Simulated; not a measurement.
Run report: AlO2, geometry relaxation (part 1 of 3)

AlO2 (12 atoms in the cell), computed with DFT PBE, scalar-relativistic, plane waves, PAW, spin-polarised.

The structure was made by swapping elements on the sites of another compound; it need not be a known phase. It belongs to a series of runs on one base structure; here: Si -> Al on all its sites, cell and atoms relaxed. Figures and captions count atoms from 1; the log counts them from 0 in places.

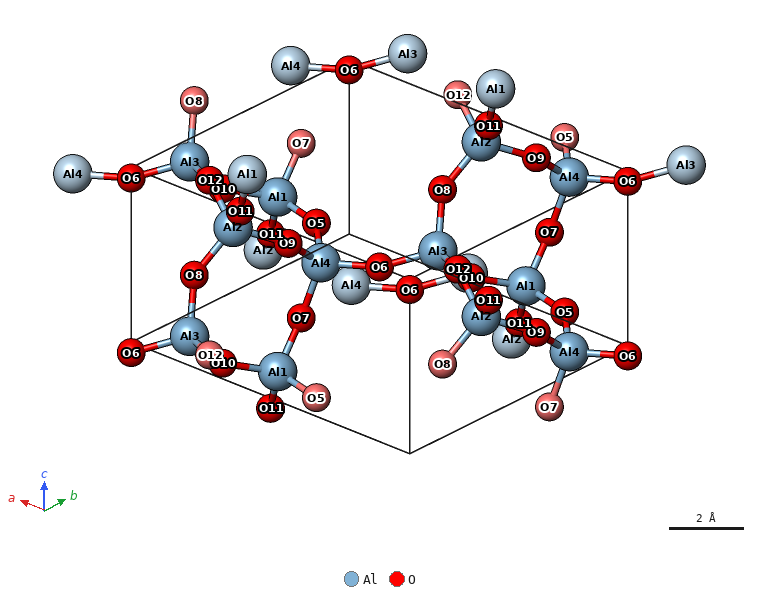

Figure 1. The input geometry (ball-and-stick view of the cell 2 times as large as that of the calculation, set on its symmetry axes, seen at an oblique angle; neighbours outside the cell are drawn fainter; atoms are numbered from 1 in the order of the input). An atom can appear more than once, as a periodic image.

## Input file
```yaml
crystal:
  lattice:
    - [-5.0793346517, 4.4248338807, 2.6451328787]
    - [5.0793346517, -4.4248338807, 2.6451328787]
    - [5.0793346517, 4.4248338807, -2.6451328787]
  atoms:
    - { symbol: Al, position: [0.8500618289, 0.592368792, 0.4417377008] }
    - { symbol: Al, position: [0.1506310912, 0.4083241281, 0.5582622992] }
    - { symbol: Al, position: [0.8500618289, 0.9083241281, 0.7576930369] }
    - { symbol: Al, position: [0.1506310912, 0.092368792, 0.2423069631] }
    - { symbol: O, position: [0.9267102504, 0.7697968683, 0.2731946246], spin: 0.44 }
    - { symbol: O, position: [0.0592156538, 0.0592156538, 0.0], spin: 0.43 }
    - { symbol: O, position: [0.4966022437, 0.2697968683, 0.3430866179], spin: 0.44 }
    - { symbol: O, position: [0.4966022437, 0.6535156257, 0.7268053754], spin: 0.44 }
    - { symbol: O, position: [0.1217836508, 0.272197912, 0.3495857389], spin: 0.41 }
    - { symbol: O, position: [0.9226121731, 0.772197912, 0.6504142611], spin: 0.41 }
    - { symbol: O, position: [0.0592156538, 0.5592156538, 0.5], spin: 0.43 }
    - { symbol: O, position: [0.9267102504, 0.1535156257, 0.6569133821], spin: 0.44 }
basis:
  ecutwfc: 420
kpoints:
  mp_grid: { grid: [4, 4, 4] }
hamiltonian:
  xc: pbe
scf:
  occupations: { method: gaussian, width: 0.1 }
output:
  forces: true
  stress: true
  eigenvalues: true
  populations: true
magnetization:
  spin_polarized: true
relax:
  adjacent_minimum: "off"
  f_tol: 0.05
  max_steps: 60
  cell: { stress_tol: 0.5 }
```

Hardware: 2 threads of Arm Neoverse V2, 24 GiB of memory available, shared host.

Run as:
```bash
dft run input.yaml --threads 2 --pin off --max-ram 5120MiB --backend cpu --events-out ev --progress --plain --runs-dir out
```

## What the program printed
```
Engine: dft, aarch64-unknown-linux-gnu
Pseudopotentials: kind: paw
Pseudopotential: Al, paw, valence charge 3, recommended cutoff 420 eV (normal), Al.paw
Pseudopotential: O, paw, valence charge 6, recommended cutoff 420 eV (normal), O.paw
Functional definition: PBE
  parameter kappa = 0.804
  parameter beta = 0.06672455060314922
  exchange = pbe_x(kappa = kappa, mu = beta*pi^2/3)
  correlation = pbe_c(beta = beta)
Crystal: 12 atoms, lattice volume = 237.800 Å³
Basis set: ecut = 420 eV, 4623 PW (Γ), exchange–correlation on 100×100×100 points (8 copies of the dense FFT grid, shifted against one another)
Bands: 44, of which v1, the nominal top of the filled ones, is band 30 counted from 1 (29 counted from 0)
Symmetry: 4 space group operations
Space group: Ima2 (ITA 46), of the structure as read, at distance tolerance 6.2e-5 Å
Magnetic group: BNS 46.241 (UNI 339), of the structure as read, at distance tolerance 6.2e-5 Å
k-points: 18 of 64 (time reversal used)
Non-local potential: Al, projectors of the file, l = 0: 2, l = 1: 2, l = 2: 1
Non-local potential: O, projectors of the file, l = 0: 2, l = 1: 2, l = 2: 1
PAW form: soft (Blöchl's): semilocal exchange-correlation on the pseudo side does not see the compensation charge
PAW one-centre angular grid: Al, 110 points (default); XC on 64 Gauss nodes
PAW one-centre angular grid: O, 110 points (default); XC on 64 Gauss nodes
Initial density: superposition of atomic densities (chi_scale 0.1, normalization cell, long waves kept (reshape's long-wave potential 0.03 eV rms))
Starting moments: Σ|m| = 3.44 μB on 8 of 12 sites
Initial wavefunctions: pseudopotential atomic-orbital guess
Functional: x = pbe(κ = 0.804, μ = 0.2195149727645171), c = pbe(β = 0.06672455060314922)
SCF iter   1: F=—  HF=-6697.617964 eV  |F-HF|=—  |Δ(HF+E_count)|=         —  Δρ=4.95e-2 (↑4.95e-2 ↓4.59e-2)  dr2=1.87e1  dr2_m=4.05e-1  M=3.855 μB ∫|m|=3.917 μB  β_m=1.00  ethr=3.10e-3  ⟨swp⟩=6.6  Hψ=7386  notcnv=0  defer=29
preconditioner: auto → none  [metal: Δε(μ)=0.033 eV  Ē_g=16.465 eV  σ=0.100 eV  W_gap=0.18  n_scr=40 (ndim 8)  ℏωp=18.7 eV  f_vac=0.269  D(μ)=7.68/eV (n_scr^D=50)  sad-step TF]
SCF iter   2: F=—  HF=-6693.783630 eV  |F-HF|=—  |Δ(HF+E_count)|=    3.83e0  Δρ=2.74e-2 (↑2.74e-2 ↓2.43e-2)  dr2=6.65e0  dr2_m=4.15e-2  M=3.991 μB ∫|m|=4.115 μB  β_m=1.00  ethr=3.10e-3  ⟨swp⟩=3.0  Hψ=3376  notcnv=0  defer=239
SCF iter   3: F=—  HF=-6691.764818 eV  |F-HF|=—  |Δ(HF+E_count)|=    2.02e0  Δρ=1.75e-2 (↑1.17e-2 ↓1.75e-2)  dr2=1.59e0  dr2_m=7.51e-2  M=3.964 μB ∫|m|=4.128 μB  β_m=0.30  ethr=3.10e-3  ⟨swp⟩=3.5  Hψ=2906  notcnv=0  defer=239
SCF iter   4: F=—  HF=-6691.864662 eV  |F-HF|=—  |Δ(HF+E_count)|=   9.98e-2  Δρ=3.30e-2 (↑8.85e-3 ↓3.30e-2)  dr2=4.53e0  dr2_m=4.56e-1  M=3.993 μB ∫|m|=4.173 μB  β_m=0.30  ethr=2.64e-3  ⟨swp⟩=2.3  Hψ=2312  notcnv=0  defer=278
SCF iter   5: F=—  HF=-6691.591830 eV  |F-HF|=—  |Δ(HF+E_count)|=   2.73e-1  Δρ=1.12e-2 (↑2.67e-3 ↓1.12e-2)  dr2=4.29e-1  dr2_m=7.54e-2  M=3.989 μB ∫|m|=4.144 μB  β_m=0.30  ethr=2.64e-3  ⟨swp⟩=3.1  Hψ=2266  notcnv=0  defer=278
SCF iter   6: F=—  HF=-6691.584760 eV  |F-HF|=—  |Δ(HF+E_count)|=   7.07e-3  Δρ=6.30e-3 (↑1.65e-3 ↓6.30e-3)  dr2=1.24e-1  dr2_m=2.41e-2  M=3.999 μB ∫|m|=4.163 μB  β_m=0.30  ethr=7.15e-4  ⟨swp⟩=1.9  Hψ=1951  notcnv=0  defer=268
Mixer restart at iter 6: flushing history
spin-set hold released at iteration 6 (site moments contracting): the magnetisation degrees of freedom join the quasi-Newton model from the next iteration; the mixer history was flushed
SCF iter   7: F=—  HF=-6691.619243 eV  |F-HF|=—  |Δ(HF+E_count)|=   3.45e-2  Δρ=1.02e-2 (↑2.54e-3 ↓1.02e-2)  dr2=4.99e-1  dr2_m=3.41e-2  M=3.999 μB ∫|m|=4.163 μB  β_m=0.17  ethr=2.07e-4  ⟨swp⟩=2.2  Hψ=2223  notcnv=0  defer=268  recentre
SCF iter   8: F=—  HF=-6691.580322 eV  |F-HF|=—  |Δ(HF+E_count)|=   3.89e-2  Δρ=3.33e-3 (↑1.22e-3 ↓3.33e-3)  dr2=2.78e-2  dr2_m=8.31e-3  M=3.999 μB ∫|m|=4.164 μB  β_m=0.20  ethr=2.07e-4  ⟨swp⟩=2.4  Hψ=2317  notcnv=0  defer=268
SCF iter   9: F=—  HF=-6691.584112 eV  |F-HF|=—  |Δ(HF+E_count)|=   3.79e-3  Δρ=2.14e-3 (↑9.69e-4 ↓2.14e-3)  dr2=1.91e-2  dr2_m=2.29e-3  M=4.000 μB ∫|m|=4.169 μB  β_m=0.15  ethr=4.63e-5  ⟨swp⟩=1.1  Hψ=1696  notcnv=0  defer=265
SCF iter  10: F=—  HF=-6691.584963 eV  |F-HF|=—  |Δ(HF+E_count)|=   8.51e-4  Δρ=4.47e-4 (↑4.47e-4 ↓4.25e-4)  dr2=5.42e-4  dr2_m=2.81e-4  M=3.999 μB ∫|m|=4.172 μB  β_m=0.30  ethr=3.18e-5  ⟨swp⟩=1.6  Hψ=1711  notcnv=0  defer=265
SCF iter  11: F=—  HF=-6691.585454 eV  |F-HF|=—  |Δ(HF+E_count)|=   4.91e-4  Δρ=5.50e-4 (↑1.71e-4 ↓5.50e-4)  dr2=6.17e-4  dr2_m=2.45e-4  M=4.000 μB ∫|m|=4.175 μB  β_m=0.47  ethr=9.04e-7  ⟨swp⟩=2.9  Hψ=2406  notcnv=0  defer=265
SCF iter  12: F=—  HF=-6691.585472 eV  |F-HF|=—  |Δ(HF+E_count)|=   1.85e-5  Δρ=2.20e-4 (↑7.39e-5 ↓2.20e-4)  dr2=1.10e-4  dr2_m=3.75e-5  M=4.000 μB ∫|m|=4.177 μB  β_m=0.71  ethr=9.04e-7  ⟨swp⟩=1.8  Hψ=1748  notcnv=0  defer=265
SCF iter  13: F=—  HF=-6691.585477 eV  |F-HF|=—  |Δ(HF+E_count)|=   4.65e-6  Δρ=4.17e-5 (↑2.97e-5 ↓4.17e-5)  dr2=7.66e-6  dr2_m=4.91e-7  M=4.000 μB ∫|m|=4.177 μB  β_m=0.61  ethr=1.83e-7  ⟨swp⟩=2.4  Hψ=2246  notcnv=0  defer=265
SCF iter  14: F=—  HF=-6691.586132 eV  |F-HF|=—  |Δ(HF+E_count)|=   6.55e-4  Δρ=2.22e-5 (↑6.81e-6 ↓2.22e-5)  dr2=1.69e-6  dr2_m=2.66e-7  M=4.000 μB ∫|m|=4.178 μB  β_m=0.64  ethr=1.28e-8  ⟨swp⟩=2.0  Hψ=2416  notcnv=0  defer=265
SCF iter  15: F=—  HF=-6691.586132 eV  |F-HF|=—  |Δ(HF+E_count)|=   3.89e-8  Δρ=8.66e-6 (↑2.72e-6 ↓8.66e-6)  dr2=2.04e-7  dr2_m=4.73e-8  M=4.000 μB ∫|m|=4.178 μB  β_m=0.81  ethr=2.81e-9  ⟨swp⟩=1.0  Hψ=1319  notcnv=0  defer=265
SCF iter  16: F=-6691.586132 eV  HF=-6691.586132 eV  |F-HF|=4.29e-9  |Δ(HF+E_count)|=   1.01e-8  Δρ=1.88e-6 (↑6.04e-7 ↓1.88e-6)  dr2=6.83e-9  dr2_m=2.92e-9  M=4.000 μB ∫|m|=4.178 μB  ethr=1.67e-10  ⟨swp⟩=14.7  Hψ=8342  notcnv=0
SCF 1 converged in 16 iterations: F = -6691.586132 eV  dr2 = 6.83e-9
  greatest PAW one-centre occupation: 0.876 electrons in one spin orbital (limit 2), on the O atom at site 10 (counted from 0), in its partial waves of l = 0
relax step   1: F+E_penalty+E_count = -6691.58613173 eV  Δ(F+E_penalty+E_count) = +0.000e0 eV  max|allowed force component| = 7.309e-1 eV/Å  Δτ_max = 0.0000 Å  P = +15.151 GPa  Ω = 237.800 Å³  (16 SCF iters, dr2 threshold 1.00e-7 eV, accepted)
Crystal: 12 atoms, lattice volume = 255.484 Å³
Basis set: ecut = 420 eV, 4991 PW (Γ), exchange–correlation on 100×100×100 points (8 copies of the dense FFT grid, shifted against one another)
Initial density: handed on by an earlier stage of this run
Starting moments: Σ|m| = 3.44 μB on 8 of 12 sites; this step starts from the density that it was given
Initial wavefunctions: those handed on with the density
iter 1 solved again at ethr=4.53e-4 eV; its pass at ethr=3.10e-3 eV (dr2=2.72e-1 eV) is discarded
SCF iter   1: F=—  HF=-6692.766691 eV  |F-HF|=—  |Δ(HF+E_count)|=         —  Δρ=5.55e-3 (↑5.42e-3 ↓5.55e-3)  dr2=2.71e-1  dr2_m=4.53e-3  M=4.000 μB ∫|m|=4.206 μB  β_m=0.30  ethr=4.53e-4  ⟨swp⟩=2.2  Hψ=8279  notcnv=0
preconditioner: auto → none  [metal: Δε(μ)=0.018 eV  Ē_g=14.458 eV  σ=0.100 eV  W_gap=0.10  n_scr=40 (ndim 8)  ℏωp=18.0 eV  f_vac=0.397  D(μ)=4.29/eV (n_scr^D=16)]
SCF iter   2: F=—  HF=-6692.687473 eV  |F-HF|=—  |Δ(HF+E_count)|=   7.92e-2  Δρ=2.55e-3 (↑1.83e-3 ↓2.55e-3)  dr2=3.66e-2  dr2_m=2.57e-3  M=4.000 μB ∫|m|=4.201 μB  β_m=0.38  ethr=4.51e-4  ⟨swp⟩=2.1  Hψ=2884  notcnv=0
SCF iter   3: F=—  HF=-6692.677591 eV  |F-HF|=—  |Δ(HF+E_count)|=   9.88e-3  Δρ=2.16e-3 (↑9.56e-4 ↓2.16e-3)  dr2=2.18e-2  dr2_m=1.88e-3  M=4.000 μB ∫|m|=4.198 μB  β_m=0.42  ethr=6.10e-5  ⟨swp⟩=2.7  Hψ=2981  notcnv=0  defer=4
SCF iter   4: F=—  HF=-6692.683824 eV  |F-HF|=—  |Δ(HF+E_count)|=   6.23e-3  Δρ=5.00e-3 (↑8.66e-4 ↓5.00e-3)  dr2=1.17e-1  dr2_m=1.13e-2  M=4.000 μB ∫|m|=4.193 μB  β_m=0.29  ethr=3.64e-5  ⟨swp⟩=2.2  Hψ=2318  notcnv=0  defer=4  recentre
SCF iter   5: F=—  HF=-6692.674792 eV  |F-HF|=—  |Δ(HF+E_count)|=   9.03e-3  Δρ=5.65e-4 (↑2.28e-4 ↓5.65e-4)  dr2=1.80e-3  dr2_m=1.39e-4  M=4.000 μB ∫|m|=4.194 μB  β_m=0.26  ethr=3.64e-5  ⟨swp⟩=2.2  Hψ=2335  notcnv=0  defer=4
SCF iter   6: F=—  HF=-6692.674694 eV  |F-HF|=—  |Δ(HF+E_count)|=   9.78e-5  Δρ=3.87e-4 (↑1.62e-4 ↓3.87e-4)  dr2=5.44e-4  dr2_m=1.10e-4  M=4.000 μB ∫|m|=4.194 μB  β_m=0.29  ethr=3.00e-6  ⟨swp⟩=1.0  Hψ=1607  notcnv=0  defer=7
SCF iter   7: F=—  HF=-6692.674737 eV  |F-HF|=—  |Δ(HF+E_count)|=   4.31e-5  Δρ=3.18e-4 (↑7.83e-5 ↓3.18e-4)  dr2=4.10e-4  dr2_m=5.92e-5  M=4.000 μB ∫|m|=4.193 μB  β_m=0.37  ethr=9.07e-7  ⟨swp⟩=2.1  Hψ=2145  notcnv=0  defer=7
SCF iter   8: F=—  HF=-6692.674716 eV  |F-HF|=—  |Δ(HF+E_count)|=   2.14e-5  Δρ=1.07e-4 (↑2.69e-5 ↓1.07e-4)  dr2=3.87e-5  dr2_m=8.21e-6  M=4.000 μB ∫|m|=4.193 μB  β_m=0.52  ethr=6.83e-7  ⟨swp⟩=1.0  Hψ=1366  notcnv=0  defer=7
iter 9 did not close the SCF: its close was put off for a magnetic moment that had not settled (scf_convergence_deferred on its scf_iter line)
SCF iter   9: F=-6692.674715 eV  HF=-6692.674715 eV  |F-HF|=2.02e-7  |Δ(HF+E_count)|=   7.24e-7  Δρ=2.20e-5 (↑8.68e-6 ↓2.20e-5)  dr2=5.88e-7  dr2_m=5.11e-7  M=4.000 μB ∫|m|=4.192 μB  β_m=0.74  ethr=2.00e-9  ⟨swp⟩=9.6  Hψ=7783  notcnv=0
SCF iter  10: F=-6692.674715 eV  HF=-6692.674715 eV  |F-HF|=9.15e-8  |Δ(HF+E_count)|=   2.84e-7  Δρ=6.21e-6 (↑1.92e-6 ↓6.21e-6)  dr2=1.23e-7  dr2_m=3.12e-8  M=4.000 μB ∫|m|=4.192 μB  ethr=9.80e-10  ⟨swp⟩=1.2  Hψ=4198  notcnv=0
SCF 2 converged in 10 iterations: F = -6692.674715 eV  dr2 = 1.23e-7
[... from here on the iterations of each SCF are left out, up to the last one ...]
relax step   2: F+E_penalty+E_count = -6692.67471534 eV  Δ(F+E_penalty+E_count) = -1.089e0 eV  max|allowed force component| = 2.907e-1 eV/Å  Δτ_max = 0.0274 Å  P = +7.516 GPa  Ω = 255.484 Å³  energy of the carried Pulay correction = -4.149e-2 eV  (10 SCF iters, dr2 threshold 1.20e-6 eV, accepted)
Crystal: 12 atoms, lattice volume = 278.405 Å³
Basis set: ecut = 420 eV, 5443 PW (Γ), exchange–correlation on 100×100×100 points (8 copies of the dense FFT grid, shifted against one another)
preconditioner: auto → none  [metal: Δε(μ)=0.029 eV  Ē_g=14.066 eV  σ=0.100 eV  W_gap=0.16  n_scr=48 (ndim 8)  ℏωp=17.2 eV  f_vac=0.417  D(μ)=4.25/eV (n_scr^D=16)]
SCF 3 converged in 11 iterations: F = -6693.143443 eV  dr2 = 2.44e-8
relax step   3: F+E_penalty+E_count = -6693.14344350 eV  Δ(F+E_penalty+E_count) = -4.687e-1 eV  max|allowed force component| = 1.203e-1 eV/Å  Δτ_max = 0.0527 Å  P = +0.440 GPa  Ω = 278.405 Å³  energy of the carried Pulay correction = -9.105e-2 eV  (11 SCF iters, dr2 threshold 1.20e-6 eV, accepted)
Crystal: 12 atoms, lattice volume = 282.489 Å³
Basis set: ecut = 420 eV, 5563 PW (Γ), exchange–correlation on 100×100×100 points (8 copies of the dense FFT grid, shifted against one another)
preconditioner: auto → none  [metal: Δε(μ)=0.033 eV  Ē_g=14.129 eV  σ=0.100 eV  W_gap=0.19  n_scr=48 (ndim 8)  ℏωp=17.1 eV  f_vac=0.405  D(μ)=4.44/eV (n_scr^D=16)]
SCF 4 converged in 9 iterations: F = -6693.157277 eV  dr2 = 1.34e-8
relax step   4: F+E_penalty+E_count = -6693.15727694 eV  Δ(F+E_penalty+E_count) = -1.383e-2 eV  max|allowed force component| = 1.411e-1 eV/Å  Δτ_max = 0.0247 Å  P = -0.371 GPa  Ω = 282.489 Å³  energy of the carried Pulay correction = -9.942e-2 eV  (9 SCF iters, dr2 threshold 9.04e-7 eV, accepted)
Crystal: 12 atoms, lattice volume = 286.685 Å³
Basis set: ecut = 420 eV, 5587 PW (Γ), exchange–correlation on 100×100×100 points (8 copies of the dense FFT grid, shifted against one another)
preconditioner: auto → none  [metal: Δε(μ)=0.053 eV  Ē_g=14.212 eV  σ=0.100 eV  W_gap=0.28  n_scr=48 (ndim 8)  ℏωp=17.0 eV  f_vac=0.413  D(μ)=4.85/eV (n_scr^D=16)]
SCF 5 converged in 13 iterations: F = -6693.232064 eV  dr2 = 1.63e-7
```

Time and hardware: the PBE cell relaxation behind this (12 atoms in its input) took 3.4 min of wall time on 2 threads of Arm Neoverse V2. The machine was shared, so the time is rough. The program was a development build.
